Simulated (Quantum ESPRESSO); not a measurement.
# PbI₂: zone-centre modes as displacements

PbI₂ in the trigonal space group P3̄m1. Drawn are two of the zone-centre modes. The arrows give direction and relative size of each atom's displacement. Modes computed with PBE in Quantum ESPRESSO (a plane-wave cutoff of 952 eV and 6 × 6 × 4 k-points), at the computed lattice constants.

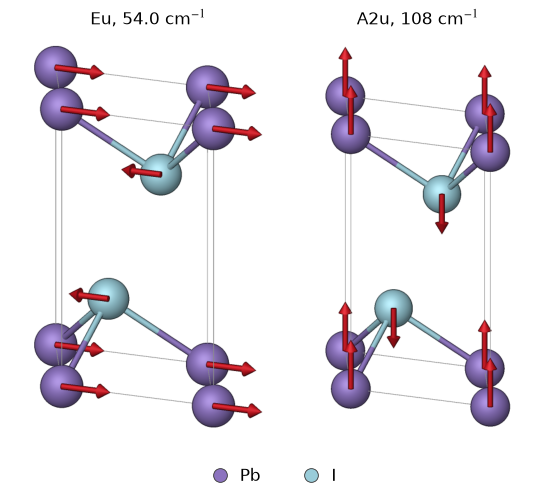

The Eu mode at 54.0 cm⁻¹ is twofold, so the motion can also point elsewhere; in it Pb has 55 % of the kinetic energy. The A2u mode at 108 cm⁻¹: Pb has 55 % of the kinetic energy. The electric field that a polar vibration sets up near the zone centre splits off a longitudinal mode at a higher frequency, which isn't drawn here.

Its layers are held together partly by dispersion forces, which PBE leaves out, so spacings and soft modes between them are uncertain.

Wall times in the study that this comes from, which may hold more runs than are used here (PBE, PbI2, 3 atoms, k-mesh 6×6×4, cutoff 70 Ry), on shared hosts:

| program | run | hardware | wall time |
| --- | --- | --- | --- |
| Quantum ESPRESSO's pw.x | SCF | 4 MPI ranks of Intel Xeon 6975P-C (Granite Rapids) | 16 s |
| Quantum ESPRESSO's ph.x | phonons by linear response | 4 MPI ranks of Intel Xeon 6975P-C (Granite Rapids) | 6.8 min |
| Quantum ESPRESSO's dynmat.x | zone-centre modes, IR and Raman | 1 thread of Intel Xeon 6975P-C (Granite Rapids) | 0.62 s |

Each time is that of one step. Some steps read the files of earlier runs, which need not all be listed here.

[This study's Quantum ESPRESSO runs used version 7.5.]
